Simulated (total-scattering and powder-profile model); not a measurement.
# What X-rays and neutrons weigh differently in Mg₂BiPO₆

Mg₂BiPO₆ in the orthorhombic space group Cmcm, with a = 7.777 Å, b = 11.884 Å and c = 5.271 Å (computed by DFT). Both functions were computed from this structure, cut at Q = 22 Å⁻¹.

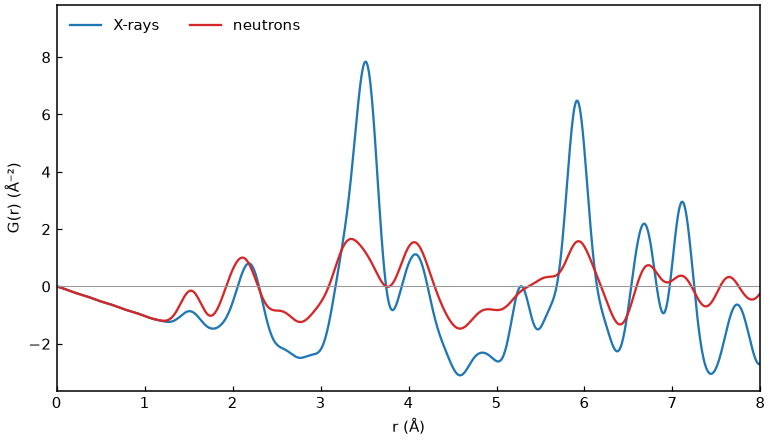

Every pair of atoms contributes at the same distance to both curves, but not with the same weight, since it counts by the product of what both atoms scatter. Bi–Bi pairs, nearest at 3.52 Å, have a weight of 23.84 with X-rays and 2.08 with neutrons (1 would be a pair of average scatterers). X-rays weigh atoms by their electrons (Bi 83, P 15, Mg 12 and O 8), neutrons by nuclear scattering lengths (Bi 8.5 fm, P 5.1 fm, Mg 5.4 fm and O 5.8 fm). The run says nothing on whether this crystal structure is the stable one.
